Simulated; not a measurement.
## TiAl$_{3}$: single-point calculation

- system: TiAl$_{3}$ (P4mm, 12 atoms in the cell)
- method: DFT, PBEsol, plane waves, PAW, no spin polarisation

The structure derives from a Materials Project entry. Figures and captions count atoms from 1; the log counts them from 0 in places.

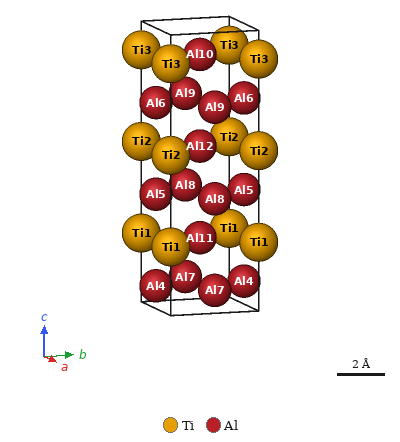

The structure as given in the input (spheres-only view of the cell of the calculation, seen slightly off an axis; atoms are numbered from 1 in the order of the input). An atom can appear more than once, as a periodic image.

The input:
```yaml
crystal:
  lattice:
    - [0.0, -3.9483448101, 0.0]
    - [0.0, 0.0, -3.9483448101]
    - [12.0950344302, 0.0, 0.0]
  atoms:
    - { symbol: Ti, position: [0.0, 1.0, 0.244816268] }
    - { symbol: Ti, position: [0.0, 1.0, 0.5712597215] }
    - { symbol: Ti, position: [0.0, 1.0, 0.8977031751] }
    - { symbol: Al, position: [0.5, 0.0, 0.0815945412] }
    - { symbol: Al, position: [0.5, 0.0, 0.4080379948] }
    - { symbol: Al, position: [0.5, 0.0, 0.7344814483] }
    - { symbol: Al, position: [0.0, 0.5, 0.0815945412] }
    - { symbol: Al, position: [0.0, 0.5, 0.4080379948] }
    - { symbol: Al, position: [0.0, 0.5, 0.7344814483] }
    - { symbol: Al, position: [0.5, 0.5, 0.8977031751] }
    - { symbol: Al, position: [0.5, 0.5, 0.244816268] }
    - { symbol: Al, position: [0.5, 0.5, 0.5712597215] }
basis:
  ecutwfc: 420
kpoints:
  mp_grid: { grid: [15, 15, 5] }
hamiltonian:
  xc: pbesol
scf:
  occupations: { method: fermi_dirac, width: 0.2 }
output:
  forces: true
  eigenvalues: true
  stress: true
```

Run on 2 threads of Arm Neoverse V2, 24 GiB of memory available, shared host.

Run as:
```bash
dft run input.yaml --threads 2 --pin off --max-ram 5120MiB --backend cpu --events-out ev --progress --plain --runs-dir out
```

What the program printed:
```
band count auto-derived: 46 (N_el = 63.0; filled up to band 32; 44 by the electrons, moments and atoms)
Engine: dft, aarch64-unknown-linux-gnu
Pseudopotentials: kind: paw
Pseudopotential: Ti, paw, valence charge 12, recommended cutoff 420 eV (normal), Ti.paw
Pseudopotential: Al, paw, valence charge 3, recommended cutoff 420 eV (normal), Al.paw
Functional definition: PBEsol
  exchange = pbesol_x
  correlation = pbesol_c
Crystal: 12 atoms, lattice volume = 188.555 Å³
Basis set: ecut = 420 eV, 3689 PW (Γ), exchange–correlation on 54×54×162 points (8 copies of the dense FFT grid, shifted against one another)
Bands: 46, of which v1, the nominal top of the filled ones, is band 32 counted from 1 (31 counted from 0)
Symmetry: 8 space group operations
Space group: P4mm (ITA 99), of the structure as read, at distance tolerance 5.7e-5 Å
k-points: 108 of 1125 (time reversal used)
Non-local potential: Ti, projectors of the file, l = 0: 3, l = 1: 2, l = 2: 3, l = 3: 1
Non-local potential: Al, projectors of the file, l = 0: 2, l = 1: 2, l = 2: 1
PAW form: soft (Blöchl's): semilocal exchange-correlation on the pseudo side does not see the compensation charge
PAW frozen core: Ti, regenerated for the run's functional, and the local potential with it (the file was generated under x = pbe(κ = 0.804, μ = 0.2195149727645171), c = pbe(β = 0.06672455060314922))
PAW frozen core: Al, regenerated for the run's functional, and the local potential with it (the file was generated under x = pbe(κ = 0.804, μ = 0.2195149727645171), c = pbe(β = 0.06672455060314922))
PAW one-centre angular grid: Ti, 590 points (default); XC on 64 Gauss nodes
PAW one-centre angular grid: Al, 110 points (default); XC on 64 Gauss nodes
Initial density: superposition of atomic densities (neutral atoms: chi_scale 0, normalization atom), corrected by the library's trained network
Initial wavefunctions: pseudopotential atomic-orbital guess
Functional: x = pbesol(κ = 0.804, μ = 0.12345679012345678), c = pbesol(β = 0.046)
SCF iter   1: F=—  HF=-12147.394635 eV  |F-HF|=—  |Δ(HF+E_count)|=         —  Δρ=3.70e-3  dr2=9.78e-2  ethr=1.77e-3  ⟨swp⟩=7.2  Hψ=23080  notcnv=0
preconditioner: auto → Kerker (q_TF=auto, 2.273 Å⁻¹)  [metal: Δε(μ)=0.004 eV  Ē_g=5.601 eV  σ=0.200 eV  W_gap=0.01  n_scr=40 (ndim 8)  ℏωp=16.9 eV  f_vac=0.000  D(μ)=6.50/eV (n_scr^D=56)]
SCF iter   2: F=—  HF=-12147.390122 eV  |F-HF|=—  |Δ(HF+E_count)|=   4.51e-3  Δρ=2.08e-3  dr2=2.94e-2  ethr=1.55e-4  ⟨swp⟩=1.0  Hψ=5832  notcnv=0
SCF iter   3: F=—  HF=-12147.387475 eV  |F-HF|=—  |Δ(HF+E_count)|=   2.65e-3  Δρ=4.56e-4  dr2=1.16e-3  ethr=4.66e-5  ⟨swp⟩=1.0  Hψ=4968  notcnv=0
SCF iter   4: F=—  HF=-12147.387337 eV  |F-HF|=—  |Δ(HF+E_count)|=   1.38e-4  Δρ=1.02e-4  dr2=7.21e-5  ethr=1.84e-6  ⟨swp⟩=2.0  Hψ=5507  notcnv=0
SCF iter   5: F=—  HF=-12147.387525 eV  |F-HF|=—  |Δ(HF+E_count)|=   1.88e-4  Δρ=2.54e-5  dr2=1.48e-6  ethr=1.14e-7  ⟨swp⟩=2.4  Hψ=7199  notcnv=0
SCF iter   6: F=—  HF=-12147.387524 eV  |F-HF|=—  |Δ(HF+E_count)|=   2.48e-7  Δρ=9.08e-6  dr2=2.72e-7  ethr=1.59e-10  ⟨swp⟩=7.7  Hψ=19987  notcnv=0
SCF iter   7: F=-12147.387524 eV  HF=-12147.387524 eV  |F-HF|=4.69e-10  |Δ(HF+E_count)|=   4.10e-8  Δρ=6.32e-7  dr2=8.20e-10  ethr=1.59e-10  ⟨swp⟩=4.2  Hψ=14044  notcnv=0
SCF 1 converged in 7 iterations: F = -12147.387524 eV  dr2 = 8.20e-10
  greatest PAW one-centre occupation: 0.999 electrons in one spin orbital (limit 2), on the Ti atom at site 0 (counted from 0), in its partial waves of l = 0
```

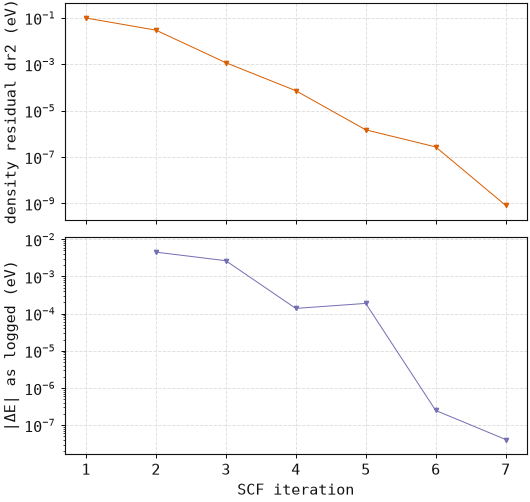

Convergence of the self-consistent field: density residual dr2 and size of the energy change against the SCF iteration. The residual falls at every step.

```
SCF converged after 7 iterations
Free energy (F): -12147.387524 eV
Harris-Foulkes:  -12147.387524 eV  (|F-HF|=4.69e-10)
Internal energy: -12146.523600 eV  (E = F + TS)
E sigma→0 (E₀):  -12146.955562 eV
Entropy (-TS):   -0.863925 eV (-71.994 meV/atom)
Fermi energy:    10.148986 eV
--- Per-component energies (eV) ---
  E_band       = -450.289996
  E_kinetic    = 1034.800137
  E_local      = -3597.715444  (includes V_loc(G=0)·N_el)
  E_nonlocal   = 126.096867
  E_hartree    = 1584.273577
  E_xc         = -649.176814
  E_vxc        = -632.760563  (∫ρ·V_xc dr)
  E_paw        = -7164.102894  (= ΣΔE_a)
  E_vpaw       = -549.257493  (= ΣTr[D̂ρ^β])
  E_aug_tail   = 0.000323  (compensation charges beyond the density's cutoff)
  E_ewald      = -3481.289756
  E_core_change = 0.590404  (= ΣΔE_core)
  E_smearing   = -0.863925  (= −TS)
  E_closure    = -0.000000  (closes the sum)
  Σ components = -12147.387524   (vs F -12147.387524, Δ=0.00e0)
--- Forces (eV/Å), atoms counted from 1 ---
  atom   1  Ti     0.08307394     0.00000000    -0.00000000
  atom   2  Ti    -0.00217023     0.00000000     0.00000000
  atom   3  Ti     0.65340396    -0.00000000    -0.00000000
  atom   4  Al    -0.70180171    -0.00000000     0.00000000
  atom   5  Al    -0.00363329     0.00000000    -0.00000000
  atom   6  Al     0.07315216    -0.00000000    -0.00000000
  atom   7  Al    -0.70180171    -0.00000000     0.00000000
  atom   8  Al    -0.00363329     0.00000000     0.00000000
  atom   9  Al     0.07315216     0.00000000    -0.00000000
  atom  10  Al     0.63902662    -0.00000000    -0.00000000
  atom  11  Al    -0.11282091     0.00000000     0.00000000
  atom  12  Al     0.00404875     0.00000000    -0.00000000
  max |Σ_I F_I| component: 3.56e-6 eV/Å
--- Stress (GPa, compression-positive) ---
       -2.871665      -0.000000       0.000000
       -0.000000      -0.692825       0.000000
        0.000000       0.000000      -0.692825
  P = ⅓ Tr σ = -1.4191 GPa (-14.191 kbar)
--- Band table (eV; the first three rows and the last of 108) ---
  k-point 0: bands = ["-46.5651", "-46.4707", "-46.4651", "-22.9917", "-22.9546", "-22.9546", "-22.9021", "-22.8869", "-22.8846", "-22.8846", "-22.8814", "-22.8814", "-0.5514", "0.3848", "0.6030", "3.4785", "3.6207", "7.0302", "7.1714", "7.6860", "7.8642", "7.9491", "7.9605", "7.9605", "8.0100", "8.0100", "8.2844", "8.2844", "9.7071", "9.9253", "10.3693", "10.3693", "10.3908", "10.5417", "10.5909", "10.6940", "10.6940", "10.8285", "10.8285", "10.9047", "12.0919", "12.1148", "12.2454", "12.2739", "13.8471", "13.8471"]
  k-point 1: bands = ["-46.5651", "-46.4707", "-46.4651", "-22.9917", "-22.9546", "-22.9546", "-22.9021", "-22.8870", "-22.8846", "-22.8846", "-22.8814", "-22.8814", "-0.5144", "0.1309", "0.9169", "2.8711", "4.2973", "6.6126", "7.1925", "7.6023", "7.9574", "7.9574", "8.0131", "8.0131", "8.0213", "8.1434", "8.2848", "8.2848", "9.3593", "10.3218", "10.3816", "10.3816", "10.3979", "10.5181", "10.6075", "10.6077", "10.6077", "10.9179", "10.9179", "11.0891", "11.7908", "11.8631", "12.2782", "12.6514", "13.5518", "13.5518"]
  k-point 2: bands = ["-46.5651", "-46.4707", "-46.4651", "-22.9918", "-22.9546", "-22.9546", "-22.9020", "-22.8871", "-22.8846", "-22.8846", "-22.8814", "-22.8814", "-0.4190", "-0.1158", "1.3013", "2.3470", "5.0786", "5.8781", "7.2401", "7.4893", "7.9531", "7.9531", "8.0173", "8.0173", "8.1025", "8.2855", "8.2855", "8.5153", "8.9852", "10.4139", "10.4180", "10.4180", "10.4860", "10.5076", "10.5076", "10.6238", "10.8337", "11.0079", "11.0079", "11.4035", "11.5455", "11.5867", "12.0348", "13.1619", "13.3319", "13.3319"]
  k-point 107: bands = ["-46.5636", "-46.4691", "-46.4635", "-22.9879", "-22.9713", "-22.9713", "-22.9025", "-22.9025", "-22.8992", "-22.8991", "-22.8975", "-22.8834", "2.9970", "3.3037", "4.2126", "4.2250", "4.4506", "4.4515", "4.6359", "5.0861", "5.1037", "5.5126", "5.6690", "5.7630", "6.7323", "6.8113", "6.8113", "7.9568", "8.1923", "8.4408", "8.5618", "8.5969", "9.3399", "10.4620", "11.0854", "11.1538", "11.3620", "11.3659", "11.3997", "11.4670", "12.2680", "12.6124", "12.7507", "12.7904", "12.9388", "13.0143"]
```

Key numbers:

| quantity | value |
| --- | --- |
| outcome | converged |
| space group (tolerance 0.01 Å) | P4mm (99) |
| electrons treated | 63 |
| free energy | −12147.3875 eV |
| Fermi energy | 10.149 eV |
| gap on the k-point mesh | none (metallic) |
| pressure | −1.42 GPa |
| largest force (length of the vector) | 0.702 eV/Å |
| wall time | 53 s (CPU time 1.8 min) |
| peak memory | 0.87 GiB |

Settings chosen away from the usual ones: scf.occupations.method set to fermi_dirac (from gaussian); scf.occupations.width set to 0.2 (from 0.15); kpoints.mp_grid.grid set to [15, 15, 5] (from [12, 12, 4]). These settings are looser than, or depart from, a standard set-up, so the numbers are not reference values for this system.
